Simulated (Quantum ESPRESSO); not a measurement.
# HoN (Fm-3m): the N K absorption edge, part 2 of 3

Aim: the near-edge shape at the N K edge of HoN (Fm-3m), and what the core hole does to it.

Quantum ESPRESSO 7.5; X-ray absorption near-edge structure, plane-wave PAW PBEsol, one-electron final states by a Lanczos continued fraction.

So far. Step 2 (The field without a hole): The mesh shows no gap, so the system is treated as a metal and the core electron is put at the Fermi level (neutral cell). Step 3 (Spectrum without a core hole, N atom 2): Main maxima below 24 eV (height): 6.4 eV (2.05), 11.1 eV (2.65), 12.4 eV (1.89), 16.7 eV (0.86), 20.8 eV (0.62) and 23.1 eV (1.05). A K edge sees empty p states on the absorber.

## 6. The atom with a core hole

Level of this step: all-electron atom with a core hole and its PAW potential, PBEsol, scalar-relativistic (Quantum ESPRESSO).

The final state has one core electron fewer, so a PAW data set is made for an atom with that hole.

N.pbesol-n-kjpaw-1sch.ld1.in reads:

```
&input
   title='N', zed=7., rel=1, iswitch=3, dft='PBESOL',
   config='1s1 2s2 2p4'
/
&inputp
   file_pseudopw='N.pbesol-n-kjpaw-1sch.UPF', author='',
   lpaw=.true.,
   pseudotype=3,
   lloc=-1,
   rcloc=1.2,
   which_augfun='PSQ',
   rmatch_augfun_nc=.true.,
   nlcc=.true.,
   new_core_ps=.true.,
   rcore=0.7,
   tm=.true.,
   zval=6,
   lgipaw_reconstruction=.true., use_paw_as_gipaw=.true.
/
4
2S  1  0  2.00  0.00  1.00  1.30  0.0
2S  1  0  0.00  2.00  1.00  1.30  0.0
2P  2  1  4.00  0.00  0.90  1.35  0.0
2P  2  1  0.00  0.05  0.90  1.35  0.0
```

Run with:

```console
$ ld1.x < N.pbesol-n-kjpaw-1sch.ld1.in > N.pbesol-n-kjpaw-1sch.ld1.out
```

The log of the run:

```text
     [... banner and references ...]
PAW data will be used for GIPAW calculation
     --------------------------- All-electron run ----------------------------

     N
     scalar relativistic calculation

     atomic number is  7.00
     dft =PBESOL   lsd =0 sic =0 latt =0  beta=0.20 tr2=1.0E-14
     Exchange-correlation= PBESOL
                           (   1   4  10   8   0   0   0)
     mesh =1085 r(mesh) =  99.89202 a.u. xmin = -7.00 dx = 0.01250
     1 Ry =  13.60569312 eV, c = 137.03599908

     n l     nl                  e(Ry)          e(Ha)          e(eV)
     1 0     1S 1( 1.00)       -32.0297       -16.0148      -435.7861
     2 0     2S 1( 2.00)        -1.5392        -0.7696       -20.9421
     2 1     2P 1( 4.00)        -0.6977        -0.3489        -9.4928

     final scf error:  2.6E-15 reached in  33 iterations

     Etot =     -78.971841 Ry,     -39.485920 Ha,   -1074.466628 eV

     Ekin =      78.641740 Ry,      39.320870 Ha,    1069.975378 eV
     Encl =    -191.623676 Ry,     -95.811838 Ha,   -2607.172935 eV
     Eh   =      44.072179 Ry,      22.036089 Ha,     599.632538 eV
     Exc  =     -10.062083 Ry,      -5.031041 Ha,    -136.901609 eV

     normalization and overlap integrals

     s(1S/1S) =  1.000000  <r> =   0.2207  <r2> =    0.0655  r(max) =   0.1447
     s(1S/2S) = -0.000185
     s(2S/2S) =  1.000000  <r> =   1.2197  <r2> =    1.8101  r(max) =   0.9315
     s(2P/2P) =  1.000000  <r> =   1.2536  <r2> =    2.0792  r(max) =   0.8221

     ------------------------ End of All-electron run ------------------------

     --------------------- Generating PAW atomic setup --------------------

      Generating local potential from pseudized AE potential:
      Matching radius rcloc =   1.2000

[...]
(   1   4  10   8   0   0   0)
     mesh =1085 r(mesh) =  99.89202 a.u. xmin = -7.00 dx = 0.01250
     1 Ry =  13.60569312 eV, c = 137.03599908

     n l     nl                  e(Ry)          e(Ha)          e(eV)
[...]
final scf error:  2.6E-15 reached in  33 iterations

     Etot =     -78.971841 Ry,     -39.485920 Ha,   -1074.466628 eV

     Ekin =      78.641740 Ry,      39.320870 Ha,    1069.975378 eV
     Encl =    -191.623676 Ry,     -95.811838 Ha,   -2607.172935 eV
     Eh   =      44.072179 Ry,      22.036089 Ha,     599.632538 eV
     Exc  =     -10.062083 Ry,      -5.031041 Ha,    -136.901609 eV

     normalization and overlap integrals

     s(1S/1S) =  1.000000  <r> =   0.2207  <r2> =    0.0655  r(max) =   0.1447
     s(1S/2S) = -0.000185
     s(2S/2S) =  1.000000  <r> =   1.2197  <r2> =    1.8101  r(max) =   0.9315
     s(2P/2P) =  1.000000  <r> =   1.2536  <r2> =    2.0792  r(max) =   0.8221

     ------------------------ End of All-electron run ------------------------

     ---------------------- Testing the pseudopotential ----------------------

     N
     scalar relativistic calculation

     atomic number is  7.00   valence charge is  6.00
     dft = SLA  PW   PSX  PSC   lsd =0 sic =0 latt =0  beta=0.20 tr2=1.0E-14
     mesh =1085 r(mesh) =  99.89202 xmin = -7.00 dx = 0.01250

     n l     nl             e AE (Ry)        e PS (Ry)    De AE-PS (Ry)
     1 0     2S   1( 2.00)       -1.53922       -1.53922        0.00001
     2 1     2P   1( 4.00)       -0.69771       -0.69771        0.00001

     eps = 6.9E-15  iter =  4

     Etot =     -78.971841 Ry,     -39.485920 Ha,   -1074.466628 eV
     Etotps =   -34.237160 Ry,     -17.118580 Ha,    -465.820289 eV

     Ekin =      31.556630 Ry,      15.778315 Ha,     429.349817 eV
     Encl =     -82.564610 Ry,     -41.282305 Ha,   -1123.348749 eV
     Ehrt =      26.832899 Ry,      13.416450 Ha,     365.080195 eV
     Ecxc =     -10.062078 Ry,      -5.031039 Ha,    -136.901552 eV
     (Ecc =      -0.154364 Ry,      -0.077182 Ha,      -2.100230 eV)

     ---------------------- End of pseudopotential test ----------------------
```

It took 0.75 s on 1 MPI rank of Intel Xeon 6975P-C (Granite Rapids), shared host; peak memory 0.12 GiB.

Removing the core electron and adding it to the valence shell costs the free atom 401.5 eV.

## 7. Supercell with XCH, N atom 2

The holes are 6.0 Å apart. The excited electron is kept in the cell, where it fills the lowest empty states and screens the hole.

scf.in reads:

```
&control
   calculation='scf', prefix='x', pseudo_dir='../pp', outdir='tmp', tprnfor=.true.
/
&system
   ibrav=0, nat=12, ntyp=3, nbnd=60
   ecutwfc=46, ecutrho=410
   occupations='smearing', smearing='mv', degauss=0.015
/
&electrons
   conv_thr=1.2e-07, electron_maxstep=120
   mixing_beta=0.5
/
ATOMIC_SPECIES
Ho 1.0 Ho.pbesol-spdn-kjpaw.UPF
N0 1.0 N.pbesol-n-kjpaw-1sch.UPF
N 1.0 N.pbesol-n-kjpaw.UPF
CELL_PARAMETERS angstrom
  2.43500000 4.87000000 2.43500000
  4.87000000 -2.43500000 -2.43500000
  -2.43500000 4.87000000 -2.43500000
ATOMIC_POSITIONS crystal
Ho   0.00000000 0.00000000 0.00000000
Ho   0.50000000 0.33333333 0.16666667
Ho   0.00000000 0.66666667 0.33333333
Ho   0.00000000 0.33333333 0.66666667
Ho   0.50000000 0.66666667 0.83333333
Ho   0.50000000 0.00000000 0.50000000
N0   0.75000000 0.00000000 0.75000000
N    0.25000000 0.33333333 0.91666667
N    0.75000000 0.66666667 0.08333333
N    0.75000000 0.33333333 0.41666667
N    0.25000000 0.66666667 0.58333333
N    0.25000000 0.00000000 0.25000000
K_POINTS automatic
5 5 5 0 0 0
```

Run with:

```console
$ OMP_NUM_THREADS=1 mpirun --oversubscribe --bind-to none -np 4 pw.x -nk 4 -in scf.in > scf.out
```

The log of the run:

```text
     [... banner and references ...]
[banner, memory and clock lines left out]
using ibrav=0 with symmetry is DISCOURAGED, use correct ibrav instead

     G-vector sticks info

     bravais-lattice index     =            0
     lattice parameter (alat)  =      11.2713  a.u.
     unit-cell volume          =    1169.1621 (a.u.)^3
     number of atoms/cell      =           12
     number of atomic types    =            3
     number of electrons       =        97.00
     number of Kohn-Sham states=           60
     kinetic-energy cutoff     =      46.0000  Ry
     charge density cutoff     =     410.0000  Ry
     scf convergence threshold =      1.2E-07
     mixing beta               =       0.5000
     number of iterations used =            8  plain     mixing
     Exchange-correlation= SLA  PW   PSX  PSC
                           (   1   4  10   8   0   0   0)

     celldm(1)=  11.271286  celldm(2)=   0.000000  celldm(3)=   0.000000
     celldm(4)=   0.000000  celldm(5)=   0.000000  celldm(6)=   0.000000

     crystal axes: (cart. coord. in units of alat)
               a(1) = (   0.408248   0.816497   0.408248 )
               a(2) = (   0.816497  -0.408248  -0.408248 )
               a(3) = (  -0.408248   0.816497  -0.408248 )

     reciprocal axes: (cart. coord. in units 2 pi/alat)
               b(1) = (  0.612372  0.612372  0.612372 )
               b(2) = (  0.816497 -0.000000 -0.816497 )
               b(3) = ( -0.204124  0.612372 -1.020621 )

     PseudoPot. #1 for Ho:     Pseudo is Projector augmented-wave + core cor, Zval = 11.0

     ../pp/N.pbesol-n-kjpaw-1sch.UPF
     Pseudo is Projector augmented-wave + core cor, Zval =  6.0
[...]
End of self-consistent calculation

          k = 0.0000 0.0000 0.0000 (  6099 PWs)   bands (ev):

   -34.8801 -34.8040 -34.7869 -34.7866 -34.7836 -34.7834 -10.5586 -10.2484
   -10.2239 -10.1503 -10.1087 -10.0727 -10.0000  -9.9250  -9.8776  -9.6961
    -9.6567  -9.6304  -9.5952  -9.4975  -9.4915  -9.4150  -9.4117  -9.4100
    -2.8263  -0.4210   0.5658   0.5972   0.5982   1.1439   7.2154   7.7077
     7.7089   8.9864   9.3678   9.4274   9.7717   9.7825  10.3558  10.3626
    10.6240  10.6288  10.6585  10.6603  10.7489  12.0167  12.0324  12.0683
    15.5186  15.5232  15.5241  15.6527  15.6785  15.9761  16.4273  16.4815
    16.5883  16.8218  17.4848  18.0861

     [... bands of 38 further k-points ...]

     the Fermi energy is    13.5580 ev

!    total energy              =   -3743.23784036 Ry
     total all-electron energy =   -151974.040938 Ry
     estimated scf accuracy    <       0.00000001 Ry
     smearing contrib. (-TS)   =      -0.00032562 Ry
     internal energy E=F+TS    =   -3743.23751474 Ry

     The total energy is F=E-TS. E is the sum of the following terms:
     one-electron contribution =     -27.69973663 Ry
     hartree contribution      =      75.61010600 Ry
     xc contribution           =    -383.05966105 Ry
     ewald contribution        =    -522.42884838 Ry
     one-center paw contrib.   =   -2885.65937467 Ry

     convergence has been achieved in  13 iterations

     Forces acting on atoms (cartesian axes, Ry/au):

     atom    1 type  1   force =     0.00148307    0.02731954    0.00148307
     atom    2 type  1   force =    -0.00133821   -0.00129236   -0.02717942
     atom    3 type  1   force =     0.00133821    0.00129236    0.02717942
[...]
atom   11 type  3   force =    -0.00068022    0.00000000    0.00068022
     atom   12 type  3   force =     0.00000000    0.00000000    0.00000000

     Total force =     0.066882     Total SCF correction =     0.000094

     XML data file, charge density, pseudopotentials, collected wavefunctions
```

Elapsed: 67 s, on 4 MPI ranks; peak memory 0.33 GiB; 4.4 min of CPU time.

Energy with the hole: -2067712.164 eV, cores included.

## 8. Spectrum with XCH, N atom 2

The Lanczos recursion gives the spectrum without computing empty bands; each polarisation needs a run of its own on the full k mesh. xe0 is set between filled and empty states, and states below it are cut, here at the Fermi level, which holds the excited electron. The file of filecore holds the core orbital, taken from the hole-free data set.

xspectra.in reads:

```
&input_xspectra
   calculation='xanes_dipole', edge='K'
   prefix='x', outdir='tmp', xiabs=2, xe0=13.558
   xonly_plot=.false., x_save_file='xanes.sav'
   xniter=3000, xcheck_conv=20, xerror=0.005
   xcoordcrys=.false., xepsilon(1)=1, xepsilon(2)=0, xepsilon(3)=0
/
&plot
   xnepoint=413, xemin=-10, xemax=45, terminator=.true., cut_occ_states=.true.
   xgamma=0.4
/
&pseudos
   filecore='../N.wfc'
/
&cut_occ
   cut_desmooth=0.1, cut_stepl=0.05, cut_stepu=0.05, cut_ierror=1e-5
/
5 6 6 0 0 0
```

xspectra_1.in, as its differences from xspectra.in of step 8:

```diff
@@ -5,3 +5,3 @@
    xniter=3000, xcheck_conv=20, xerror=0.005
-   xcoordcrys=.false., xepsilon(1)=1, xepsilon(2)=0, xepsilon(3)=0
+   xcoordcrys=.false., xepsilon(1)=0, xepsilon(2)=1, xepsilon(3)=0
 /
```

Run with:

```console
$ OMP_NUM_THREADS=1 mpirun --oversubscribe --bind-to none -np 4 xspectra.x -nk 4 -in xspectra.in > xspectra.out
```

The log of the run:

```text
     [... banner and references ...]
Reading input_file

     calculation: xanes_dipole

     xepsilon  [cartesian coordinates]:   1.000000   0.000000   0.000000

     xonly_plot: FALSE
        => complete calculation: Lanczos + spectrum plot

     filecore (core-wavefunction file): ../N.wfc

     main plot parameters:
        cut_occ_states: TRUE
        gamma_mode:  constant
        -> using xgamma [eV]:  0.40
        xemin [eV]: -10.00
        xemax [eV]:  45.00
        xnepoint:  413
        xe0 [eV]:  13.558000 (energy zero read in input file)

     WARNING: variable ef_r is obsolete

                      Reading SCF save directory: x.save

     tmp/x.save/

     Exchange-correlation= PBESOL
                           (   1   4  10   8   0   0   0)

     G-vector sticks info

                           Getting the Fermi energy

     From SCF save directory:
        ehomo [eV]:   13.8947 (highest occupied level)
        elumo [eV]:   13.9790 (lowest occupied level)
        ef    [eV]:   13.8947

     -> ef (in eV) will be written in x_save_file

                           Energy zero of the spectrum

     -> ef will NOT be used as energy zero of the spectrum
       (because xe0 read in input file)

     G-vector sticks info

     bravais-lattice index     =            0
     lattice parameter (alat)  =      11.2713  a.u.
     unit-cell volume          =    1169.1621 (a.u.)^3
     number of atoms/cell      =           12
     number of atomic types    =            3
     number of electrons       =        97.00
     number of Kohn-Sham states=           60
     kinetic-energy cutoff     =      46.0000  Ry
     charge density cutoff     =     410.0000  Ry
     Exchange-correlation= PBESOL
                           (   1   4  10   8   0   0   0)

     celldm(1)=  11.271286  celldm(2)=   0.000000  celldm(3)=   0.000000
     celldm(4)=   0.000000  celldm(5)=   0.000000  celldm(6)=   0.000000

     crystal axes: (cart. coord. in units of alat)
               a(1) = (   0.408248   0.816497   0.408248 )
               a(2) = (   0.816497  -0.408248  -0.408248 )
               a(3) = (  -0.408248   0.816497  -0.408248 )

     reciprocal axes: (cart. coord. in units 2 pi/alat)
               b(1) = (  0.612372  0.612372  0.612372 )
               b(2) = (  0.816497 -0.000000 -0.816497 )
               b(3) = ( -0.204124  0.612372 -1.020621 )

     PseudoPot. #1 for Ho:     Pseudo is Projector augmented-wave + core cor, Zval = 11.0

     ../pp/N.pbesol-n-kjpaw-1sch.UPF
     Pseudo is Projector augmented-wave + core cor, Zval =  6.0
     Shape of augmentation charge: PSQ
     Using radial grid of 1085 points,  4 beta functions with:
                l(1) =   0
                l(2) =   0
                l(3) =   1
                l(4) =   1
     Q(r) pseudized with 0 coefficients

     ../pp/N.pbesol-n-kjpaw.UPF
     Pseudo is Projector augmented-wave + core cor, Zval =  5.0
     Shape of augmentation charge: PSQ
     Using radial grid of 1085 points,  4 beta functions with:
                l(1) =   0
                l(2) =   0
                l(3) =   1
                l(4) =   1
     Q(r) pseudized with 0 coefficients

     atomic species   valence    mass     pseudopotential
     Ho               11.00     1.00000     Ho( 1.00)
     N0                6.00     1.00000     N ( 1.00)
     N                 5.00     1.00000     N ( 1.00)

      4 Sym. Ops., with inversion, found

   Cartesian axes

     site n.     atom                  positions (alat units)
         1        Ho     tau(   1) = (   0.0000000   0.0000000   0.0000000  )
         2        Ho     tau(   2) = (   0.4082483   0.4082483   0.0000000  )
         3        Ho     tau(   3) = (   0.4082483  -0.0000000  -0.4082483  )
         4        Ho     tau(   4) = (  -0.0000000   0.4082483  -0.4082483  )
         5        Ho     tau(   5) = (   0.4082483   0.8164966  -0.4082483  )
         6        Ho     tau(   6) = (   0.0000000   0.8164966   0.0000000  )
[...]
9        N      tau(   9) = (   0.8164966   0.4082483   0.0000000  )
        10        N      tau(  10) = (   0.4082483   0.8164966   0.0000000  )
        11        N      tau(  11) = (   0.4082483   0.4082483  -0.4082483  )
        12        N      tau(  12) = (   0.0000000   0.4082483   0.0000000  )

     number of k points=   180  Marzari-Vanderbilt smearing, width (Ry)=  0.0150

     Number of k-points >= 100: set verbosity='high' to print them.

     Dense  grid:   163973 G-vectors     FFT dimensions: (  80,  75,  80)

     Smooth grid:    49163 G-vectors     FFT dimensions: (  50,  50,  50)

     The potential is recalculated from file :
     tmp/x.save/charge-density

     Starting wfcs are  102 atomic wfcs
     Checking if some PAW data can be deallocated...

               Reading core wavefunction file for the absorbing atom

     ../N.wfc successfully read

                              Attributing the PAW radii
                     for the absorbing atom [units: Bohr radius]

        PAW proj 1: r_paw(l= 0)= 1.95  (1.5*r_cut)
        PAW proj 2: r_paw(l= 0)= 1.95  (1.5*r_cut)
        PAW proj 3: r_paw(l= 1)= 2.03  (1.5*r_cut)
        PAW proj 4: r_paw(l= 1)= 2.03  (1.5*r_cut)

        NB: The calculation will not necessary use all these r_paw values.
            - For a edge in the electric-dipole approximation,
              only the r_paw(l=1) values are used.
            - For a K edge in the electric-quadrupole approximation,
              only the r_paw(l=2) values are used.

            - For a L2 or L3 edge in the electric-quadrupole approximation,

              all projectors (s, p and d) are used.

                          Starting XANES calculation
                     in the electric dipole approximation

     Method of calculation based on the Lanczos recursion algorithm
        - STEP 1: Construction of a kpoint-dependent Lanczos basis,
          in which the Hamiltonian is tridiagonal (each 'iter'
          corresponds to the calculation of one more Lanczos vector)
        - STEP 2: Calculation of the cross-section as a continued fraction
          averaged over the k-points.

     ... Begin STEP 1 ...

        Radial transition matrix element(s) used in the calculation of the
        initial vector of the Lanczos basis (|tilde{phi}_abs> normalized)
        | For PAW proj. (l=1) #1: radial matrix element =   0.183497983
        | For PAW proj. (l=1) #2: radial matrix element =   0.221519759

NB: the    45 k-point are not all listed below because npool=  4
        |-------------------------------------------------------------
        ! k-point #     1:  ( 0.0000,  0.0000,  0.0000),  0.0111,   1
        |-------------------------------------------------------------
 okvan= T
        |   Norm of the initial Lanczos vector: 0.14699698E+00
        |   Estimated error at iter     20:   1.00716265
        |   Estimated error at iter     40:   0.47318550
        |   Estimated error at iter     60:   0.28485552
        |   Estimated error at iter     80:   0.22464972
        |   Estimated error at iter    100:   0.14853776
[...]
!   => CONVERGED at iter    380 with error=  0.00399471
        |-------------------------------------------------------------
        ! k-point #     2:  (-0.0340,  0.1021, -0.1701),  0.0111,   1
        |-------------------------------------------------------------
 okvan= T
        |   Norm of the initial Lanczos vector: 0.14700439E+00
[...]
!   => CONVERGED at iter    440 with error=  0.00339572
        |-------------------------------------------------------------
     [... 42 further k-points ...]
        ! k-point #    45:  ( 0.1905,  0.3266, -0.3538),  0.0111,   1
        |-------------------------------------------------------------
 okvan= T
        |   Norm of the initial Lanczos vector: 0.14700260E+00
[...]
|   Estimated error at iter    380:   0.00979661
        |   Estimated error at iter    400:   0.01721129
        |   Estimated error at iter    420:   0.00932667
        !   => CONVERGED at iter    440 with error=  0.00269195

     Results of STEP 1 successfully written in x_save_file
     x_save_file name:
     ->  xanes.sav
     x_save_file version:  2

     ... End STEP 1 ...

     ... Begin STEP 2 ...

     The spectrum is calculated using the following parameters:
        xe0 [eV]:   13.5580
        the occupied states are elimintate from the spectrum
        xemin [eV]: -10.00
        xemax [eV]:  45.00
        xnepoint:  413
        constant broadening parameter [eV]:    0.400
        Core level energy [eV]:  -409.9
         (from electron binding energy of neutral atoms in X-ray data booklet)

     Cross-section successfully written in xanes.dat

     ... End STEP 2 ...

                                END JOB XSpectra
```

Wall time 2.8 min (4 MPI ranks); peak memory 0.24 GiB; 11 min of CPU time.

The N K spectrum, N atom 2, excited-electron core hole (neutral cell) (energy from the energy zero of the input (xe0, at the border of filled and empty states); intensity scaled to a mean of 1 over the first 20 eV; the points at xe0, where the cut of filled states can leave a spike, are interpolated):

```csv
E (eV),intensity
-2.0,0.06
-0.5,0.14
1.0,0.63
2.5,1.28
4.0,2.06
5.5,1.47
7.0,1.24
8.5,2.10
10.0,1.29
11.5,0.77
13.0,0.46
14.5,0.57
16.0,0.29
17.5,0.20
19.0,0.70
20.5,0.60
22.0,1.28
23.5,2.05
25.0,0.76
26.5,0.48
28.0,0.46
29.5,0.46
31.0,0.32
```

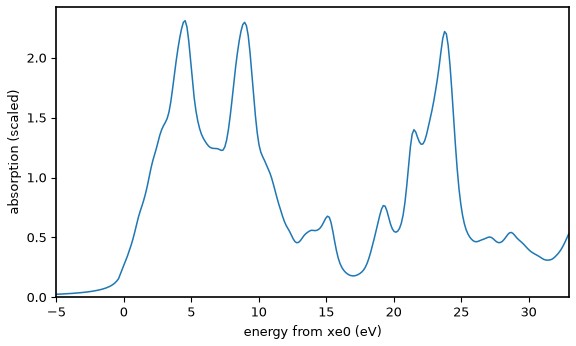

The N K edge, N atom 2, excited-electron core hole (neutral cell): main maxima at 4.6, 9.0 and 23.8 eV.

Main maxima below 24 eV (height): 4.6 eV (2.31), 9.0 eV (2.30), 15.1 eV (0.68), 19.2 eV (0.77), 21.5 eV (1.40) and 23.8 eV (2.22). 

The total-energy difference is 401.16 eV. One term is added: -7.82 eV, since the hole is spin-paired here and a spin-polarised one costs that much less in the free atom (computed apart). The photon energy is then 393.34 eV. The functional leaves an error in such absolute values: in the free atom PBEsol prices this hole 1.8 eV below PBE (computed apart), and PBE is itself good to a few eV.

(Part 2 of 3 ends here.)

[Banner, clock and machine lines of the logs are left out without a mark of their own.]

[Logs are printed without paths, hosts, clocks, repeated set-up lines and the standing remarks that a program may print on its own settings, such as how far it seeks lower states.]

[Hosts, paths, dates, database ids (printed as entryN), source tags and the programs' standing remarks are cut or masked in the printed files.]

[Lists of maxima count a maximum above −3 eV only where it reaches 4 % of the highest in the window and stands out from its surroundings by 2 % of it (1.5 % where it reaches 55 %); shoulders and weaker maxima are passed over, and of the rest the first, up to two pre-edge ones and the few strongest are named.]
